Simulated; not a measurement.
# A series of single points on TiAl

System: TiAl (2 atoms in the cell).
Method: DFT PBEsol, scalar-relativistic, plane waves, PAW, PAW set soft_1, no spin polarisation.

The 7 runs differ only in the geometry, by a strain of the cell at fixed fractional positions. Against run 4, the strain is εzz = η. The structure derives from an entry of the Crystallography Open Database.

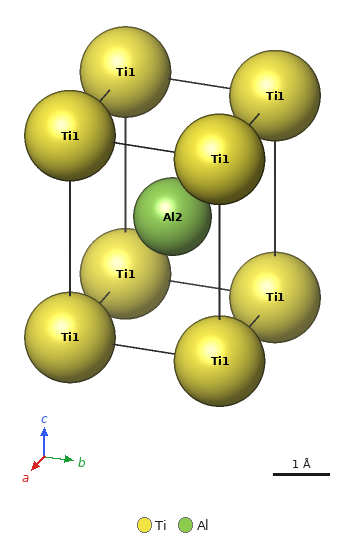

Figure 1. The structure of run 4 (spheres-only view of the cell of the calculation, seen at an oblique angle; atoms are numbered from 1 in the order of the input).

## Input of run 4
```yaml
crystal:
  lattice:
    - [2.8879, 0.0, 0.0]
    - [0.0, 2.8879, 0.0]
    - [0.0, 0.0, 4.0383734491]
  atoms:
    - { symbol: Ti, position: [0.0, 0.0, 0.0] }
    - { symbol: Al, position: [0.5, 0.5, 0.5] }
basis:
  ecutwfc: 520.0
kpoints:
  mp_grid: { grid: [16, 16, 12] }
hamiltonian:
  xc: pbesol
  pseudopotentials: { kind: paw, paw: { folder: soft_1 } }
scf:
  occupations: { method: gaussian, width: 0.15 }
output:
  forces: true
  stress: true
  eigenvalues: true
```

Command:
```bash
dft run input.yaml --threads 1 --pin off --max-ram 2048MiB --backend cpu --events-out ev --progress --plain --runs-dir out
```

Run 2 differs from it as follows:
```diff
-    - [0.0, 0.0, 4.0383734491]
+    - [0.0, 0.0, 3.7153]
```

## Results, with one run withheld

```tsv
run	strain parameter η (%)	free energy per atom, from the lowest run given (meV)	pressure (GPa)
1	−11.9992	57.92	8.07
2	−8.0001	?	?
3	−4.0010	0.00	−2.95
4	0.0000	10.93	−6.95
5	3.9998	44.62	−10.26
6	7.9989	99.41	−12.90
7	12.0005	171.39	−14.94
```

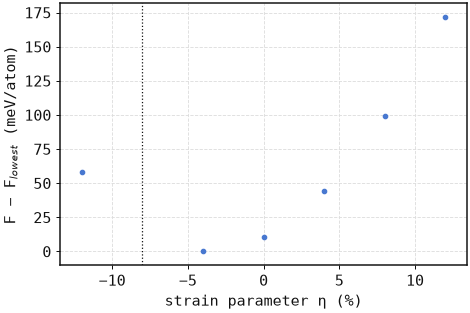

Figure 2. Free energy per atom of the runs given; the dotted line marks run 2.

Estimate the energy of run 2 from the others.

A cubic polynomial in the coordinate, fitted to the 6 runs given, misses them by at most 0.21 meV per atom. With x = η − 1.3332, it reads F = 19.757 + 7.6033 x + 0.69351 x² − 0.0068648 x³ (meV per atom). At run 2 it gives 14.79 meV per atom, and the run itself gives 14.23. The fit has its minimum at η = −3.7629 %. So low a polynomial doesn't follow these energies more closely.

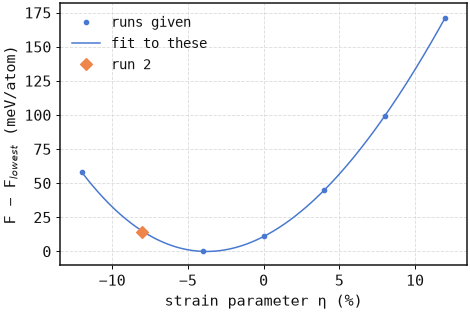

Figure 3. The fit and the withheld run.

## Output, shortened to warnings, some set-up lines, iterations and results (run 2)
```
Warning: [file] the record states the generating functional pbe (its physics header spells it `PBE`), which answers neither for hamiltonian.xc's functional nor for the pbesol family's — results may be inconsistent (PPs are generated against a specific XC)
Warning: [file] the record states the generating functional pbe (its physics header spells it `PBE`), which answers neither for hamiltonian.xc's functional nor for the pbesol family's — results may be inconsistent (PPs are generated against a specific XC)
Basis set: ecut = 520 eV, 837 PW (Γ), exchange–correlation on 48×48×60 points (8 copies of the dense FFT grid, shifted against one another)
Symmetry: 16 space group operations
k-points: 315 of 3072
Initial density: superposition of atomic densities (chi_scale 0.1, normalization cell, long waves kept (reshape's long-wave potential 0.00 eV rms))
[...]
SCF iter   1: F=—  HF=-2999.467600 eV  |F-HF|=—  |Δ(HF+E_count)|=         —  Δρ=4.52e-2  dr2=5.95e-1  ethr=3.10e-3  ⟨swp⟩=4.9  Hψ=18768  notcnv=0
SCF iter   2: F=—  HF=-2999.308900 eV  |F-HF|=—  |Δ(HF+E_count)|=   1.59e-1  Δρ=2.47e-2  dr2=1.95e-1  ethr=3.10e-3  ⟨swp⟩=2.0  Hψ=7570  notcnv=0  defer=41
SCF iter   3: F=—  HF=-2999.222010 eV  |F-HF|=—  |Δ(HF+E_count)|=   8.69e-2  Δρ=2.46e-3  dr2=2.18e-3  ethr=1.30e-3  ⟨swp⟩=2.4  Hψ=6486  notcnv=0  defer=43
SCF iter   4: F=—  HF=-2999.221531 eV  |F-HF|=—  |Δ(HF+E_count)|=   4.79e-4  Δρ=7.39e-4  dr2=2.42e-4  ethr=1.45e-5  ⟨swp⟩=2.2  Hψ=5833  notcnv=0  defer=43
SCF iter   5: F=—  HF=-2999.221455 eV  |F-HF|=—  |Δ(HF+E_count)|=   7.66e-5  Δρ=7.97e-5  dr2=1.10e-6  ethr=1.61e-6  ⟨swp⟩=2.0  Hψ=4739  notcnv=0  defer=42
SCF iter   6: F=—  HF=-2999.221468 eV  |F-HF|=—  |Δ(HF+E_count)|=   1.32e-5  Δρ=1.58e-5  dr2=4.28e-8  ethr=6.67e-10  ⟨swp⟩=5.5  Hψ=16936  notcnv=0
SCF iter   7: F=-2999.221468 eV  HF=-2999.221468 eV  |F-HF|=1.65e-10  |Δ(HF+E_count)|=   7.38e-9  Δρ=1.25e-6  dr2=2.62e-10  ethr=2.86e-10  ⟨swp⟩=2.0  Hψ=13695  notcnv=0
SCF 1 converged in 7 iterations: F = -2999.221468 eV  dr2 = 2.62e-10
SCF converged after 7 iterations
Free energy (F): -2999.221468 eV
Harris-Foulkes:  -2999.221468 eV  (|F-HF|=1.65e-10)
Internal energy: -2999.200494 eV  (E = F + TS)
E sigma→0 (E₀):  -2999.210981 eV
Entropy (-TS):   -0.020974 eV (-10.487 meV/atom)
Fermi energy:    11.515472 eV
--- Per-component energies (eV) ---
  E_band       = -156.200682
  E_kinetic    = 305.956667
  E_local      = -1087.236702  (includes V_loc(G=0)·N_el)
  E_nonlocal   = 73.302542
  E_hartree    = 452.529174
  E_xc         = -153.664569
  E_vxc        = -175.634971  (∫ρ·V_xc dr)
  E_paw        = -1474.636520  (= ΣΔE_a)
  E_vpaw       = -177.646849  (= ΣTr[D̂ρ^β])
  E_aug_tail   = -0.000029  (compensation charges beyond the density's cutoff)
  E_ewald      = -1115.609581
  E_core_change = 0.158524  (= ΣΔE_core)
  E_smearing   = -0.020974  (= −TS)
  E_closure    = -0.000000  (closes the sum)
  Σ components = -2999.221468   (vs F -2999.221468, Δ=0.00e0)
--- Forces (eV/Å), atoms counted from 1 ---
  atom   1  Ti    -0.00000000    -0.00000000     0.00000000
  atom   2  Al     0.00000000     0.00000000     0.00000000
  max |Σ_I F_I| component: 4.93e-32 eV/Å
--- Stress (GPa, compression-positive) ---
       -0.399494       0.000000       0.000000
        0.000000      -0.399494       0.000000
        0.000000       0.000000       6.782836
  P = ⅓ Tr σ = 1.9946 GPa (19.946 kbar)
```

The program warns: the PAW datasets were made with another functional.

Time and hardware: 7 timed runs behind this (PBEsol single point; inputs of 2 atoms) took 16 to 20 s of wall time each (median 17 s), on one thread of Arm Neoverse N1. The hosts were shared with other jobs. The program was a development build.
